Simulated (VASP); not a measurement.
**Single-point calculation, with input and output: Mg (part 1 of 2)**

Mg (Im-3m, 18 atoms in the cell), computed with Kohn-Sham DFT of a periodic cell, PBE, VASP PAW PBE potentials, recommended, no spin polarisation (VASP 6.6.1).

The structure derives from a Materials Project entry. It belongs to a series of runs on one base structure; here: the perfect cell under the smearing of 800 K.

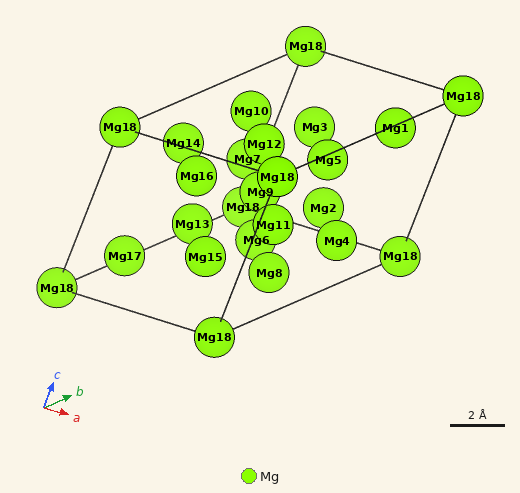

**Figure 1.** The input geometry (spheres-only view of the cell of the calculation, seen at an oblique angle; atoms are numbered from 1 in the order of the input). An atom can appear more than once, as a periodic image.

## INCAR
```
SYSTEM = Mg
ALGO     = Normal         ! electronic algorithm
EDIFF    = 1E-6           ! SCF threshold, eV
ENCUT    = 520            ! plane-wave cutoff, eV
GGA      = PE             ! functional
ISIF     = 2              ! what is computed and relaxed
ISMEAR   = -1             ! smearing method
LASPH    = .True.         ! aspherical terms in the spheres
LCHARG   = .False.        ! write CHGCAR
LREAL    = Auto         
LWAVE    = .False.        ! write WAVECAR
NBANDS   = 33             ! bands
NELM     = 100            ! most SCF steps
PREC     = Accurate       ! precision mode
SIGMA    = 0.0689         ! smearing width, eV
```

## KPOINTS
```
Automatic mesh
0
Gamma
  2 2 2
  0.5 0.5 0.5
```

## POSCAR
```
Mg
1.0
    3.5455289934     -7.0910579868      0.0000000000
    0.0000000000     -3.5455289934     -7.0910579868
    7.0910579868      0.0000000000     -3.5455289934
Mg
18
Direct
    0.8333333333      0.8333333333      0.8333333333
    0.5555555556      0.8888888889      0.2222222222
    0.2777777778      0.9444444444      0.6111111111
    0.9444444444      0.6111111111      0.2777777778
    0.6666666667      0.6666666667      0.6666666667
    0.3888888889      0.7222222222      0.0555555556
    0.1111111111      0.7777777778      0.4444444444
    0.7777777778      0.4444444444      0.1111111111
    0.5000000000      0.5000000000      0.5000000000
    0.2222222222      0.5555555556      0.8888888889
    0.8888888889      0.2222222222      0.5555555556
    0.6111111111      0.2777777778      0.9444444444
    0.3333333333      0.3333333333      0.3333333333
    0.0555555556      0.3888888889      0.7222222222
    0.7222222222      0.0555555556      0.3888888889
    0.4444444444      0.1111111111      0.7777777778
    0.1666666667      0.1666666667      0.1666666667
    0.0000000000      0.0000000000      0.0000000000
```

Machine: 1 thread of Intel Xeon (Granite Rapids), 64 GiB of memory available, shared host.

Launched with:
```bash
cat potpaw_PBE.64/Mg/POTCAR > POTCAR
mpirun -np 1 vasp_std > vasp.out
```

## OSZICAR
```
N       E                     dE             d eps       ncg     rms          rms(c)
DAV:   1     0.331226222950E+02    0.33123E+02   -0.10895E+04   132   0.810E+02
DAV:   2    -0.243833236321E+02   -0.57506E+02   -0.53905E+02   158   0.853E+01
DAV:   3    -0.267658451571E+02   -0.23825E+01   -0.22848E+01   184   0.144E+01
DAV:   4    -0.267958073578E+02   -0.29962E-01   -0.29689E-01   152   0.172E+00
DAV:   5    -0.267961520956E+02   -0.34474E-03   -0.34469E-03   167   0.222E-01    0.280E+00
DAV:   6    -0.267240393485E+02    0.72113E-01   -0.46121E-03   151   0.450E-01    0.179E+00
DAV:   7    -0.266469265331E+02    0.77113E-01   -0.20356E-02   151   0.783E-01    0.933E-02
DAV:   8    -0.266469973694E+02   -0.70836E-04   -0.10271E-04   160   0.473E-02    0.205E-02
DAV:   9    -0.266469802898E+02    0.17080E-04   -0.11745E-05   159   0.140E-02    0.148E-03
DAV:  10    -0.266469788552E+02    0.14347E-05   -0.70469E-08   103   0.133E-03    0.437E-04
DAV:  11    -0.266469785894E+02    0.26576E-06   -0.88159E-09    93   0.429E-04
   1 F= -.26646979E+02 E0= -.26518989E+02  d E =-.255978E+00
```

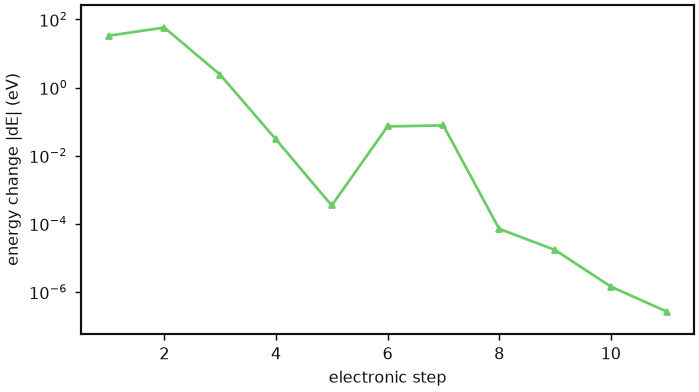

**Figure 2.** Convergence of the self-consistent field: energy change |dE| against the electronic step. It takes 11 electronic steps. The density is held fixed in the first few steps, and dE rises again when its update begins.

## Parts of OUTCAR
```
SYSTEM = Mg
   EDIFF = 1E-6
   ENCUT = 520
   GGA = PE
   ISIF = 2
   ISMEAR = -1
   LASPH = .True.
   LREAL = Auto
   NELM = 100
   PREC = Accurate

 ion  position               nearest neighbor table
   1  0.833  0.833  0.833-   5 3.07   7 3.07   8 3.07  16 3.07  11 3.07  10 3.07   2 3.07  18 3.07
                            15 3.55   6 3.55  14 3.55   4 3.55  12 3.55   3 3.55
   2  0.556  0.889  0.222-   4 3.07   3 3.07   6 3.07  12 3.07  15 3.07  17 3.07   1 3.07   9 3.07
                            13 3.55  18 3.55  16 3.55   7 3.55   8 3.55   5 3.55
   3  0.278  0.944  0.611-  10 3.07   7 3.07   2 3.07  11 3.07  13 3.07  16 3.07   5 3.07  18 3.07
                            17 3.55   9 3.55  15 3.55   1 3.55  14 3.55   6 3.55
   4  0.944  0.611  0.278-   2 3.07   7 3.07   8 3.07  10 3.07  11 3.07  13 3.07   5 3.07  18 3.07
                            17 3.55   9 3.55  14 3.55  15 3.55   6 3.55   1 3.55
   5  0.667  0.667  0.667-   1 3.07   6 3.07  14 3.07  15 3.07   3 3.07  12 3.07   4 3.07   9 3.07
                             7 3.55   8 3.55  16 3.55  10 3.55  11 3.55   2 3.55
   6  0.389  0.722  0.056-   7 3.07   5 3.07   2 3.07   8 3.07  10 3.07  16 3.07  13 3.07  18 3.07
                             1 3.55   9 3.55  12 3.55   4 3.55  17 3.55   3 3.55
   7  0.111  0.778  0.444-   6 3.07   3 3.07   4 3.07   1 3.07  14 3.07  15 3.07  17 3.07   9 3.07
                             5 3.55  18 3.55  11 3.55   2 3.55  13 3.55  10 3.55
   8  0.778  0.444  0.111-  15 3.07   4 3.07   6 3.07  12 3.07  14 3.07   1 3.07  17 3.07   9 3.07
                             5 3.55  18 3.55  10 3.55   2 3.55  13 3.55  11 3.55
   9  0.500  0.500  0.500-   2 3.07   7 3.07   8 3.07  10 3.07  11 3.07  16 3.07  13 3.07   5 3.07
                             4 3.55  12 3.55   3 3.55  14 3.55  15 3.55   6 3.55
  10  0.222  0.556  0.889-   3 3.07   4 3.07   6 3.07  12 3.07  14 3.07  17 3.07   1 3.07   9 3.07
                            13 3.55  18 3.55   8 3.55  16 3.55   7 3.55   5 3.55
  11  0.889  0.222  0.556-  12 3.07   4 3.07   3 3.07  14 3.07  15 3.07  17 3.07   1 3.07   9 3.07
                            13 3.55  18 3.55   7 3.55  16 3.55   8 3.55   5 3.55
  12  0.611  0.278  0.944-  11 3.07   8 3.07  10 3.07   2 3.07  13 3.07  16 3.07   5 3.07  18 3.07
                            17 3.55   9 3.55   6 3.55   1 3.55  14 3.55  15 3.55
  13  0.333  0.333  0.333-  17 3.07   4 3.07  12 3.07   3 3.07  15 3.07   6 3.07  14 3.07   9 3.07
                            10 3.55  11 3.55   2 3.55   8 3.55  16 3.55   7 3.55
  14  0.056  0.389  0.722-  16 3.07   7 3.07   8 3.07  10 3.07  11 3.07   5 3.07  13 3.07  18 3.07
                             1 3.55   9 3.55   4 3.55  12 3.55  17 3.55   3 3.55
  15  0.722  0.056  0.389-   8 3.07   5 3.07   7 3.07   2 3.07  11 3.07  16 3.07  13 3.07  18 3.07
                             1 3.55   9 3.55   3 3.55  12 3.55  17 3.55   4 3.55
  16  0.444  0.111  0.778-  14 3.07   3 3.07   6 3.07  12 3.07   1 3.07  15 3.07  17 3.07   9 3.07
                             5 3.55  18 3.55   2 3.55  10 3.55  13 3.55  11 3.55
  17  0.167  0.167  0.167-  13 3.07  10 3.07  11 3.07   2 3.07   8 3.07   7 3.07  16 3.07  18 3.07
                             3 3.55   4 3.55  12 3.55  15 3.55   6 3.55  14 3.55
  18  0.000  0.000  0.000-   3 3.07   4 3.07   6 3.07  12 3.07  14 3.07  15 3.07   1 3.07  17 3.07
                            11 3.55   2 3.55   7 3.55   8 3.55  16 3.55  10 3.55

  LATTYP: Found a trigonal (rhomboedric) cell.
 ALAT       =     7.9280438454
 COS(alpha) =     0.4000000000

  Lattice vectors:

 A1 = (   3.5455289934,  -7.0910579868,   0.0000000000)
 A2 = (   0.0000000000,  -3.5455289934,  -7.0910579868)
 A3 = (   7.0910579868,   0.0000000000,  -3.5455289934)

Analysis of symmetry for initial positions (statically):
=====================================================================
 Subroutine PRICEL returns following result:

  LATTYP: Found a body centered cubic cell.
 ALAT       =     3.5455289936

  Lattice vectors:

 A1 = (   1.7727644967,   1.7727644971,   1.7727644967)
 A2 = (  -1.7727644967,  -1.7727644985,   1.7727644967)
 A3 = (   1.7727644967,  -1.7727644978,  -1.7727644967)

  18 primitive cells build up your supercell.

 Routine SETGRP: Setting up the symmetry group for a
 trigonal (rhombohedral) supercell.

 Subroutine GETGRP returns: Found  6 space group operations
 (whereof  6 operations were pure point group operations)
 out of a pool of 12 trial point group operations.

The static configuration has the point symmetry S_6 .

Analysis of symmetry for dynamics (positions and initial velocities):
=====================================================================
 Subroutine PRICEL returns following result:

  LATTYP: Found a body centered cubic cell.
 ALAT       =     3.5455289936

  Lattice vectors:

 A1 = (   1.7727644967,   1.7727644971,   1.7727644967)
 A2 = (  -1.7727644967,  -1.7727644985,   1.7727644967)
 A3 = (   1.7727644967,  -1.7727644978,  -1.7727644967)

  18 primitive cells build up your supercell.

 Routine SETGRP: Setting up the symmetry group for a
 trigonal (rhombohedral) supercell.

 Subroutine GETGRP returns: Found  6 space group operations
 (whereof  6 operations were pure point group operations)
 out of a pool of 12 trial point group operations.

The dynamic configuration has the point symmetry S_6 .

 Subroutine INISYM returns: Found  6 space group operations
 (whereof  6 operations are pure point group operations),
 and found    18 'primitive' translations

----------------------------------------------------------------------------------------

                                     Primitive cell

  volume of cell :      22.2850

  direct lattice vectors                    reciprocal lattice vectors
     1.772764497  1.772764497  1.772764497     0.282045360 -0.000000000  0.282045360
    -1.772764497 -1.772764498  1.772764497    -0.000000000 -0.282045359  0.282045360
     1.772764497 -1.772764498 -1.772764497     0.282045360 -0.282045359 -0.000000000

  length of vectors
     3.070518178  3.070518179  3.070518179     0.398872373  0.398872373  0.398872373

  position of ions in fractional coordinates (direct lattice)
     0.000000000  0.999999999  0.999999998

  ion indices of the primitive-cell ions
   primitive index   ion index
                 1           1

----------------------------------------------------------------------------------------

 KPOINTS: Automatic mesh

Automatic generation of k-mesh.
 Grid dimensions read from file:
 generate k-points for:    2    2    2

 Generating k-lattice:

  Cartesian coordinates                     Fractional coordinates (reciprocal lattice)
     0.015669187 -0.062676747  0.031338373     0.500000000  0.000000000  0.000000000
    -0.031338373 -0.015669187 -0.062676747     0.000000000  0.500000000  0.000000000
     0.062676747  0.031338373 -0.015669187     0.000000000  0.000000000  0.500000000

  Length of vectors
     0.071805234  0.071805234  0.071805234

  Shift w.r.t. Gamma in fractional coordinates (k-lattice)
     0.500000000  0.500000000  0.500000000

 Subroutine IBZKPT returns following result:
 ===========================================

 Found      2 irreducible k-points:

 Following reciprocal coordinates:
            Coordinates               Weight
  0.250000  0.250000  0.250000      2.000000
 -0.250000  0.250000  0.250000      6.000000
```

Run time: the PBE single point behind this (18 atoms in its input) took 23 s of wall time on one MPI rank of Intel Xeon 6975P-C (Granite Rapids). The machine was shared with other jobs, which can slow a run.
